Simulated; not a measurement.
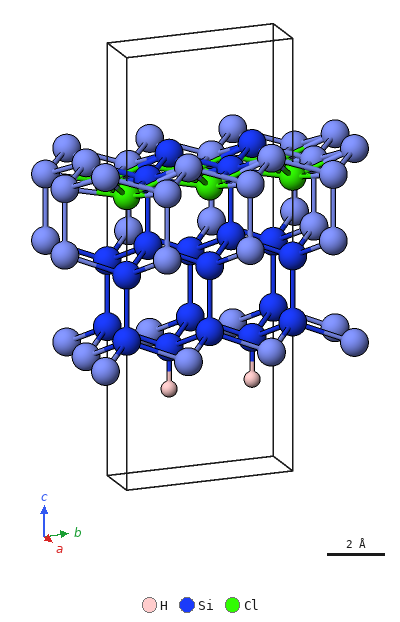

The input geometry (ball-and-stick view of the 1 × 2 repeat of the cell, with the vacuum cut short, seen slightly off an axis; neighbours outside the cell are drawn fainter).

# Geometry relaxation of Si6HCl (part 1 of 3)

System: Si6HCl (slab, 8 atoms in the cell).
Method: DFT PBE+D3(BJ), scalar-relativistic, plane waves, PAW, spin-polarised.

The structure derives from an entry of the Crystallography Open Database. The input holds or restrains some coordinates.

### Input file
```yaml
crystal:
  lattice:
    - [3.8335956036, 0.0, 0.0]
    - [-1.9167978018, 3.3199911805, 0.0]
    - [0.0, 0.0, 27.5327648317]
  atoms:
    - { symbol: H, position: [0.3333333333, 0.6666666667, 0.3087230815] }
    - { symbol: Si, position: [0.3333333333, 0.6666666667, 0.3628404216] }
    - { symbol: Si, position: [0.0, 0.0, 0.391262174] }
    - { symbol: Si, position: [0.0, 0.0, 0.476569345] }
    - { symbol: Si, position: [0.6666666667, 0.3333333333, 0.5045997886] }
    - { symbol: Si, position: [0.6666666667, 0.3333333333, 0.5904412494] }
    - { symbol: Si, position: [0.3333333333, 0.6666666667, 0.6134457987] }
    - { symbol: Cl, position: [0.0, 0.0, 0.5785782507], spin: 1.0 }
basis:
  ecutwfc: 420
kpoints:
  mp_grid: { grid: [9, 9, 1] }
hamiltonian:
  xc: pbe
  dispersion: d3bj
scf:
  occupations: { method: gaussian, width: 0.05 }
output:
  forces: true
  eigenvalues: true
  populations: true
  write_density: true
  write_potential: true
  elf: true
  volumetric_format: npy
magnetization:
  spin_polarized: true
relax:
  adjacent_minimum: "off"
  f_tol: 0.03
  max_steps: 70
  constraints: [{ sites: [0, 1, 2] }]
efield:
  axis: 3
  dipole_correction: true
```

Hardware: 1 thread of Intel Xeon @ 2.90GHz (Ice Lake), 64 GiB of memory available, shared host.

Run as:
```bash
dft run input.yaml --threads 1 --pin off --max-ram 2560MiB --backend cpu --events-out ev --progress --plain --runs-dir out
```

### Log
```
Engine: dft, x86_64-unknown-linux-gnu
Pseudopotentials: kind: paw
Pseudopotential: H, paw, valence charge 1, recommended cutoff 420 eV (normal), H.paw
Pseudopotential: Si, paw, valence charge 4, recommended cutoff 420 eV (normal), Si.paw
Pseudopotential: Cl, paw, valence charge 7, recommended cutoff 420 eV (normal), Cl.paw
Functional definition: PBE
  parameter kappa = 0.804
  parameter beta = 0.06672455060314922
  exchange = pbe_x(kappa = kappa, mu = beta*pi^2/3)
  correlation = pbe_c(beta = beta)
Crystal: 8 atoms, lattice volume = 350.423 Å³
Basis set: ecut = 420 eV, 6789 PW (Γ), exchange–correlation on 54×54×384 points (8 copies of the dense FFT grid, shifted against one another)
Bands: 25, of which v1, the nominal top of the filled ones, is band 16 counted from 1 (15 counted from 0)
Symmetry: 6 space group operations
k-points: 12 of 81 (time reversal used)
Non-local potential: H, projectors of the file, l = 0: 2, l = 1: 1
Non-local potential: Si, projectors of the file, l = 0: 2, l = 1: 2, l = 2: 2
Non-local potential: Cl, projectors of the file, l = 0: 2, l = 1: 2, l = 2: 2
PAW form: soft (Blöchl's): semilocal exchange-correlation on the pseudo side does not see the compensation charge
PAW one-centre angular grid: H, 110 points (default); XC on 64 Gauss nodes
PAW one-centre angular grid: Si, 110 points (default); XC on 64 Gauss nodes
PAW one-centre angular grid: Cl, 110 points (default); XC on 64 Gauss nodes
Initial density: superposition of atomic densities (neutral atoms: chi_scale 0, normalization atom)
Starting moments: Σ|m| = 1 μB on 1 of 8 sites
Initial wavefunctions: pseudopotential atomic-orbital guess
Functional: x = pbe(κ = 0.804, μ = 0.2195149727645171), c = pbe(β = 0.06672455060314922)
SCF iter   1: F=—  HF=-4908.196834 eV  |F-HF|=—  |Δ(HF+E_count)|=         —  Δρ=1.88e-2 (↑1.88e-2 ↓1.71e-2)  dr2=4.16e0  dr2_m=2.04e-1  M=0.129 μB ∫|m|=0.165 μB  β_m=0.30  ethr=3.10e-3  p=0.000 e·Å  D=1.14e-7 V/Å  ΔV_dip=-0.00 eV  dr2_dipole=1.72e-1  V_vac-E_F(+/−)=6.18/6.18 eV  ⟨swp⟩=11.0  Hψ=4570  notcnv=0
efield: sawtooth ramp at fractional position 0.9111 (placed from the atoms, in the widest stretch of the axis that holds none; the zero of the levels goes with the place), width 0.1000; the density the first Hamiltonian is built on has a dipole p = 0.000 e·Å; the dipole correction subtracts the counter field D = 1.14e-7 V/Å, which shifts the + side's vacuum level by -0.00 eV against the − side's; the planar-averaged density in the ramp window peaks in size at 7.7e-7 e/Å³
preconditioner: auto → LDOS  [metal: Δε(μ)=0.057 eV  Ē_g=8.875 eV  σ=0.050 eV  W_gap=0.47  n_scr=16 (ndim 8)  ℏωp=10.9 eV  f_vac=0.567  D(μ)=3.33/eV (n_scr^D=10)]
spin=Collinear: LDOS preconditioning applied to the charge; magnetization (m = ρ↑ − ρ↓) channel mixes plain (no charge-response kernel on spin).
SCF iter   2: F=—  HF=-4907.728952 eV  |F-HF|=—  |Δ(HF+E_count)|=   4.68e-1  Δρ=1.34e-2 (↑1.34e-2 ↓1.19e-2)  dr2=2.34e0  dr2_m=1.14e-1  M=0.101 μB ∫|m|=0.130 μB  β_m=0.30  ethr=3.10e-3  p=-0.037 e·Å  D=-1.90e-2 V/Å  ΔV_dip=0.52 eV  dr2_dipole=1.94e-1  V_vac-E_F(+/−)=5.93/5.41 eV  ⟨swp⟩=1.2  Hψ=799  notcnv=0  defer=26  κ⁻¹=1.0e0(r=1)
SCF iter   3: F=—  HF=-4907.245045 eV  |F-HF|=—  |Δ(HF+E_count)|=   4.84e-1  Δρ=5.53e-3 (↑5.53e-3 ↓4.58e-3)  dr2=4.41e-1  dr2_m=6.16e-2  M=0.098 μB ∫|m|=0.107 μB  β_m=0.30  ethr=3.10e-3  p=-0.091 e·Å  D=-4.71e-2 V/Å  ΔV_dip=1.30 eV  dr2_dipole=1.48e-1  V_vac-E_F(+/−)=5.30/4.00 eV  ⟨swp⟩=2.9  Hψ=1076  notcnv=0  defer=26  κ⁻¹=4.7e-3(r=2)
SCF iter   4: F=—  HF=-4907.242005 eV  |F-HF|=—  |Δ(HF+E_count)|=   3.04e-3  Δρ=3.94e-3 (↑3.94e-3 ↓3.29e-3)  dr2=1.47e-1  dr2_m=3.41e-2  M=0.081 μB ∫|m|=0.087 μB  β_m=0.30  ethr=1.38e-3  p=-0.017 e·Å  D=-8.78e-3 V/Å  ΔV_dip=0.24 eV  dr2_dipole=3.00e-2  V_vac-E_F(+/−)=4.86/4.62 eV  ⟨swp⟩=3.2  Hψ=1252  notcnv=0  defer=54  κ⁻¹=8.5e-4(r=3)
SCF iter   5: F=—  HF=-4907.240691 eV  |F-HF|=—  |Δ(HF+E_count)|=   1.31e-3  Δρ=2.88e-3 (↑2.88e-3 ↓2.55e-3)  dr2=7.89e-2  dr2_m=1.91e-2  M=0.062 μB ∫|m|=0.068 μB  β_m=0.30  ethr=4.61e-4  p=-0.007 e·Å  D=-3.83e-3 V/Å  ΔV_dip=0.11 eV  dr2_dipole=1.57e-2  V_vac-E_F(+/−)=4.69/4.59 eV  ⟨swp⟩=1.4  Hψ=605  notcnv=0  defer=50  κ⁻¹=6.9e-4(r=4)
SCF iter   6: F=—  HF=-4907.235089 eV  |F-HF|=—  |Δ(HF+E_count)|=   5.60e-3  Δρ=2.02e-3 (↑1.93e-3 ↓2.02e-3)  dr2=1.64e-2  dr2_m=1.09e-2  M=0.038 μB ∫|m|=0.047 μB  β_m=0.30  ethr=2.47e-4  p=0.015 e·Å  D=7.63e-3 V/Å  ΔV_dip=-0.21 eV  dr2_dipole=2.34e-3  V_vac-E_F(+/−)=4.41/4.62 eV  ⟨swp⟩=3.2  Hψ=913  notcnv=0  defer=50  κ⁻¹=1.1e-4(r=5)
SCF iter   7: F=—  HF=-4907.237748 eV  |F-HF|=—  |Δ(HF+E_count)|=   2.66e-3  Δρ=1.47e-3 (↑1.40e-3 ↓1.47e-3)  dr2=2.26e-3  dr2_m=6.11e-3  M=0.027 μB ∫|m|=0.036 μB  β_m=0.30  ethr=5.13e-5  p=0.023 e·Å  D=1.21e-2 V/Å  ΔV_dip=-0.33 eV  dr2_dipole=9.45e-5  V_vac-E_F(+/−)=4.29/4.62 eV  ⟨swp⟩=2.4  Hψ=933  notcnv=0  defer=50  κ⁻¹=2.8e-5(r=6)
SCF iter   8: F=—  HF=-4907.240363 eV  |F-HF|=—  |Δ(HF+E_count)|=   2.61e-3  Δρ=1.05e-3 (↑1.04e-3 ↓1.05e-3)  dr2=5.40e-4  dr2_m=3.42e-3  M=0.021 μB ∫|m|=0.028 μB  β_m=0.36  ethr=7.05e-6  p=0.021 e·Å  D=1.08e-2 V/Å  ΔV_dip=-0.30 eV  dr2_dipole=8.13e-5  V_vac-E_F(+/−)=4.30/4.60 eV  ⟨swp⟩=2.6  Hψ=947  notcnv=0  defer=50
Mixer restart at iter 8: flushing history
spin-set hold released at iteration 8 (site moments contracting): the magnetisation degrees of freedom join the quasi-Newton model from the next iteration; the mixer history was flushed
SCF iter   9: F=—  HF=-4907.241880 eV  |F-HF|=—  |Δ(HF+E_count)|=   1.52e-3  Δρ=7.38e-4 (↑7.25e-4 ↓7.38e-4)  dr2=2.88e-4  dr2_m=1.68e-3  M=0.016 μB ∫|m|=0.021 μB  β_m=0.65  ethr=1.69e-6  p=0.021 e·Å  D=1.10e-2 V/Å  ΔV_dip=-0.30 eV  dr2_dipole=3.19e-5  V_vac-E_F(+/−)=4.30/4.60 eV  ⟨swp⟩=2.6  Hψ=929  notcnv=0  defer=50
density mixer auto → msr1: a metal under ldos (density of states about μ 0.52 of a free-electron gas's, 16 screened modes)
SCF iter  10: F=—  HF=-4907.243365 eV  |F-HF|=—  |Δ(HF+E_count)|=   1.48e-3  Δρ=4.70e-5 (↑4.70e-5 ↓3.32e-5)  dr2=8.49e-5  dr2_m=1.85e-6  M=0.003 μB ∫|m|=0.004 μB  β_m=0.58  ethr=9.01e-7  p=0.021 e·Å  D=1.07e-2 V/Å  ΔV_dip=-0.29 eV  dr2_dipole=1.65e-5  V_vac-E_F(+/−)=4.31/4.60 eV  ⟨swp⟩=2.2  Hψ=951  notcnv=0  defer=50
SCF iter  11: F=—  HF=-4907.243359 eV  |F-HF|=—  |Δ(HF+E_count)|=   5.57e-6  Δρ=3.00e-5 (↑3.00e-5 ↓2.17e-5)  dr2=1.26e-5  dr2_m=1.27e-6  M=0.002 μB ∫|m|=0.003 μB  β_m=0.65  ethr=7.03e-8  p=0.022 e·Å  D=1.12e-2 V/Å  ΔV_dip=-0.31 eV  dr2_dipole=6.05e-8  V_vac-E_F(+/−)=4.31/4.62 eV  ⟨swp⟩=23.0  Hψ=6920  notcnv=0
SCF iter  12: F=—  HF=-4907.243363 eV  |F-HF|=—  |Δ(HF+E_count)|=   4.15e-6  Δρ=1.63e-5 (↑1.63e-5 ↓1.20e-5)  dr2=5.14e-6  dr2_m=3.22e-7  M=0.002 μB ∫|m|=0.002 μB  β_m=0.61  ethr=3.95e-8  p=0.021 e·Å  D=1.10e-2 V/Å  ΔV_dip=-0.30 eV  dr2_dipole=4.90e-7  V_vac-E_F(+/−)=4.31/4.61 eV  ⟨swp⟩=15.6  Hψ=5552  notcnv=0
SCF iter  13: F=—  HF=-4907.243364 eV  |F-HF|=—  |Δ(HF+E_count)|=   9.30e-7  Δρ=7.23e-6 (↑7.23e-6 ↓3.53e-6)  dr2=2.57e-7  dr2_m=7.17e-8  M=0.001 μB ∫|m|=0.001 μB  β_m=0.75  ethr=1.61e-8  p=0.021 e·Å  D=1.10e-2 V/Å  ΔV_dip=-0.30 eV  dr2_dipole=7.43e-9  V_vac-E_F(+/−)=4.31/4.61 eV  ⟨swp⟩=13.7  Hψ=5242  notcnv=0
SCF iter  14: F=—  HF=-4907.243365 eV  |F-HF|=—  |Δ(HF+E_count)|=   4.67e-7  Δρ=3.23e-6 (↑3.23e-6 ↓2.40e-6)  dr2=1.93e-8  dr2_m=2.40e-8  M=0.001 μB ∫|m|=0.001 μB  β_m=0.87  ethr=8.02e-10  p=0.021 e·Å  D=1.10e-2 V/Å  ΔV_dip=-0.30 eV  dr2_dipole=1.21e-9  V_vac-E_F(+/−)=4.31/4.61 eV  ⟨swp⟩=13.1  Hψ=4823  notcnv=0
SCF iter  15: F=-4907.243365 eV  HF=-4907.243365 eV  |F-HF|=1.18e-8  |Δ(HF+E_count)|=   1.41e-7  Δρ=1.51e-6 (↑1.51e-6 ↓1.47e-6)  dr2=1.05e-8  dr2_m=6.12e-9  M=0.000 μB ∫|m|=0.000 μB  ethr=6.02e-11  p=0.021 e·Å  D=1.10e-2 V/Å  ΔV_dip=-0.30 eV  dr2_dipole=8.48e-10  V_vac-E_F(+/−)=4.31/4.61 eV  ⟨swp⟩=11.8  Hψ=4348  notcnv=0
WARN: the starting moments were not kept: the SCF closed with an absolute magnetisation of 3.9e-4 μB, where they sum to 1 μB in size (1 site). That is at most 0.1 of that sum. Measured as dr2_m measures the in/out step, that magnetisation stands 1.5e-8 eV from none, at or under the dr2_threshold of 2.3e-5 eV: it is no larger than a step whose dr2_m would equal this threshold. The system may hold no moment; this SCF shows only that its start led to no more than that. To try another start: raise the starting moments (crystal.atoms[].spin, magnetization.per_species, magnetization.initial_magnetization, or on a non-collinear deck that types none of these the spinor_matrix: blocks that start its atoms; where the total moment is fixed, keep their sum and leave initial_magnetization as it is; typed ones take the place of any that the run laid by itself, positive ones on a crystal's lanthanoids without a Hubbard term where scf.initial_density.shell_occupations: [] is typed) or, if the notice of its spin-set hold's release reads "site moments contracting" or "site moments show no strong build", lengthen the hold (scf.mixing.spin_hold: { on: { confirm: 4 } }). Each may lead to a state that holds a moment. A second SCF, from the converged charge density, with the starting moments and any scf.initial_density.shell_occupations laid on it anew, would have followed, and was not run: the deck does not ask for one (magnetization.retry_lost_moments is false, the default). To let it run, set magnetization.retry_lost_moments: true and run the deck again, where that key's refused combinations let it; where memory then withholds it, that run's warning says so.
SCF 1 converged in 15 iterations: F = -4907.243365 eV  dr2 = 1.05e-8
  greatest PAW one-centre occupation: 0.928 electrons in one spin orbital (limit 2), on the Cl atom at site 7 (counted from 0), in its partial waves of l = 0
relax step   1: F+E_penalty+E_count = -4907.24336478 eV  Δ(F+E_penalty+E_count) = +0.000e0 eV  max|allowed force component| = 1.914e0 eV/Å  Δτ_max = 0.0000 Å  (15 SCF iters, dr2 threshold 2.25e-5 eV, accepted)
Initial density: handed on by an earlier stage of this run
Starting moments: Σ|m| = 1 μB on 1 of 8 sites; this step starts from the density that it was given
Initial wavefunctions: those handed on with the density
iter 1 solved again at ethr=4.49e-4 eV; its pass at ethr=3.10e-3 eV (dr2=1.44e-1 eV) is discarded
SCF iter   1: F=—  HF=-4907.583216 eV  |F-HF|=—  |Δ(HF+E_count)|=         —  Δρ=2.05e-3 (↑1.81e-3 ↓2.05e-3)  dr2=1.31e-1  dr2_m=1.57e-3  M=0.002 μB ∫|m|=0.017 μB  β_m=0.30  ethr=4.49e-4  p=0.021 e·Å  D=1.10e-2 V/Å  ΔV_dip=-0.30 eV  dr2_dipole=1.35e-4  V_vac-E_F(+/−)=4.30/4.61 eV  ⟨swp⟩=1.5  Hψ=3138  notcnv=0  defer=56
efield: sawtooth ramp at fractional position 0.9111 (handed on by an earlier solve), width 0.1000; the density the first Hamiltonian is built on has a dipole p = 0.021 e·Å; the dipole correction subtracts the counter field D = 1.10e-2 V/Å, which shifts the + side's vacuum level by -0.30 eV against the − side's; the planar-averaged density in the ramp window peaks in size at 1.1e-6 e/Å³
preconditioner: auto → none  [insulator: Δε(μ)=0.059 eV  Ē_g=8.613 eV  σ=0.050 eV  W_gap=0.60  n_scr=16 (ndim 8)  ℏωp=10.9 eV  f_vac=0.579  D(μ)=2.33/eV (n_scr^D=8)  ε∞_Penn≈2.6]
SCF iter   2: F=—  HF=-4907.572328 eV  |F-HF|=—  |Δ(HF+E_count)|=   1.09e-2  Δρ=1.23e-3 (↑1.21e-3 ↓1.23e-3)  dr2=8.61e-2  dr2_m=8.58e-4  M=0.002 μB ∫|m|=0.014 μB  β_m=0.25  ethr=4.08e-4  p=0.014 e·Å  D=7.44e-3 V/Å  ΔV_dip=-0.20 eV  dr2_dipole=1.25e-3  V_vac-E_F(+/−)=4.61/4.81 eV  ⟨swp⟩=3.4  Hψ=1201  notcnv=0  defer=58
preconditioner: auto → LDOS  [metal: Δε(μ)=0.003 eV  Ē_g=8.647 eV  σ=0.050 eV  W_gap=0.03  n_scr=16 (ndim 8)  ℏωp=10.9 eV  f_vac=0.579  D(μ)=3.53/eV (n_scr^D=10)]
spin=Collinear: LDOS preconditioning applied to the charge; magnetization (m = ρ↑ − ρ↓) channel mixes plain (no charge-response kernel on spin).
density mixer auto → msr1: a metal under ldos (density of states about μ 0.57 of a free-electron gas's, 16 screened modes)
SCF iter   3: F=—  HF=-4907.562511 eV  |F-HF|=—  |Δ(HF+E_count)|=   9.82e-3  Δρ=9.90e-4 (↑8.99e-4 ↓9.90e-4)  dr2=1.17e-2  dr2_m=6.82e-4  M=0.002 μB ∫|m|=0.013 μB  β_m=0.56  ethr=2.69e-4  p=0.016 e·Å  D=8.29e-3 V/Å  ΔV_dip=-0.23 eV  dr2_dipole=9.39e-5  V_vac-E_F(+/−)=4.48/4.71 eV  ⟨swp⟩=2.2  Hψ=826  notcnv=0  defer=64
SCF iter   4: F=—  HF=-4907.562137 eV  |F-HF|=—  |Δ(HF+E_count)|=   3.74e-4  Δρ=2.28e-4 (↑1.85e-4 ↓2.28e-4)  dr2=9.97e-4  dr2_m=2.76e-5  M=0.002 μB ∫|m|=0.004 μB  β_m=0.64  ethr=3.66e-5  p=0.017 e·Å  D=8.89e-3 V/Å  ΔV_dip=-0.24 eV  dr2_dipole=5.10e-5  V_vac-E_F(+/−)=4.41/4.65 eV  ⟨swp⟩=2.7  Hψ=1052  notcnv=0  defer=54
SCF iter   5: F=—  HF=-4907.562230 eV  |F-HF|=—  |Δ(HF+E_count)|=   9.33e-5  Δρ=6.42e-5 (↑6.42e-5 ↓5.82e-5)  dr2=2.29e-4  dr2_m=4.51e-7  M=0.002 μB ∫|m|=0.002 μB  β_m=0.59  ethr=3.12e-6  p=0.017 e·Å  D=8.83e-3 V/Å  ΔV_dip=-0.24 eV  dr2_dipole=6.54e-5  V_vac-E_F(+/−)=4.40/4.65 eV  ⟨swp⟩=2.2  Hψ=881  notcnv=0  defer=54
iter 6 did not close the SCF: its close was put off for a magnetic moment that had not settled (scf_convergence_deferred on its scf_iter line)
SCF iter   6: F=-4907.562154 eV  HF=-4907.562233 eV  |F-HF|=7.82e-5  |Δ(HF+E_count)|=   2.35e-6  Δρ=3.12e-5 (↑2.84e-5 ↓3.12e-5)  dr2=7.43e-5  dr2_m=1.86e-7  M=0.001 μB ∫|m|=0.001 μB  β_m=0.68  ethr=3.13e-7  p=0.018 e·Å  D=9.42e-3 V/Å  ΔV_dip=-0.26 eV  dr2_dipole=2.18e-5  V_vac-E_F(+/−)=4.39/4.65 eV  ⟨swp⟩=19.7  Hψ=6627  notcnv=0
iter 7 did not close the SCF: its close was put off for a magnetic moment that had not settled (scf_convergence_deferred on its scf_iter line)
SCF iter   7: F=-4907.562216 eV  HF=-4907.562230 eV  |F-HF|=1.44e-5  |Δ(HF+E_count)|=   2.23e-6  Δρ=1.02e-5 (↑1.02e-5 ↓1.01e-5)  dr2=1.21e-5  dr2_m=6.47e-8  M=0.001 μB ∫|m|=0.001 μB  β_m=0.68  ethr=2.32e-7  p=0.019 e·Å  D=9.77e-3 V/Å  ΔV_dip=-0.27 eV  dr2_dipole=6.60e-6  V_vac-E_F(+/−)=4.38/4.65 eV  ⟨swp⟩=15.0  Hψ=5754  notcnv=0
SCF iter   8: F=-4907.562226 eV  HF=-4907.562231 eV  |F-HF|=5.27e-6  |Δ(HF+E_count)|=   8.93e-7  Δρ=8.57e-6 (↑6.84e-6 ↓8.57e-6)  dr2=5.79e-6  dr2_m=2.07e-8  M=0.001 μB ∫|m|=0.001 μB  ethr=3.78e-8  p=0.019 e·Å  D=9.98e-3 V/Å  ΔV_dip=-0.27 eV  dr2_dipole=1.37e-6  V_vac-E_F(+/−)=4.38/4.66 eV  ⟨swp⟩=13.2  Hψ=4833  notcnv=0
the starting moments were not kept: the SCF closed with an absolute magnetisation of 9.7e-4 μB, where they sum to 1 μB in size (1 site). That is at most 0.1 of that sum. Measured as dr2_m measures the in/out step, that magnetisation stands 6.4e-8 eV from none, at or under the dr2_threshold of 1.0e-4 eV: it is no larger than a step whose dr2_m would equal this threshold.
SCF 2 converged in 8 iterations: F = -4907.562226 eV  dr2 = 5.79e-6
relax step   2: F+E_penalty+E_count = -4907.56222605 eV  Δ(F+E_penalty+E_count) = -3.189e-1 eV  max|allowed force component| = 1.514e0 eV/Å  Δτ_max = 0.1946 Å  (8 SCF iters, dr2 threshold 1.00e-4 eV, accepted)
[... from here on the SCF iterations and repeated set-up lines of each step are left out, up to the last step ...]
SCF 3 converged in 8 iterations: F = -4907.802728 eV  dr2 = 4.62e-7
relax step   3: F+E_penalty+E_count = -4907.80272792 eV  Δ(F+E_penalty+E_count) = -2.405e-1 eV  max|allowed force component| = 6.783e-1 eV/Å  Δτ_max = 0.1949 Å  (8 SCF iters, dr2 threshold 1.00e-4 eV, accepted)
SCF 4 converged in 9 iterations: F = -4907.916216 eV  dr2 = 1.88e-6
relax step   4: F+E_penalty+E_count = -4907.91621586 eV  Δ(F+E_penalty+E_count) = -1.135e-1 eV  max|allowed force component| = 6.668e-1 eV/Å  Δτ_max = 0.2000 Å  (9 SCF iters, dr2 threshold 9.24e-5 eV, accepted)
SCF 5 converged in 8 iterations: F = -4908.143100 eV  dr2 = 9.45e-7
relax step   5: F+E_penalty+E_count = -4908.14309964 eV  Δ(F+E_penalty+E_count) = -2.269e-1 eV  max|allowed force component| = 1.495e0 eV/Å  Δτ_max = 0.1928 Å  (8 SCF iters, dr2 threshold 8.93e-5 eV, accepted)
SCF 6 converged in 11 iterations: F = -4908.374068 eV  dr2 = 2.04e-7
```

Run time: the PBE+D3(BJ) relaxation behind this (8 atoms in its input) needed 8 min of wall time on one thread of Intel Xeon Platinum 8375C (Ice Lake). The machine was shared, so the time is rough. The program was a development build.
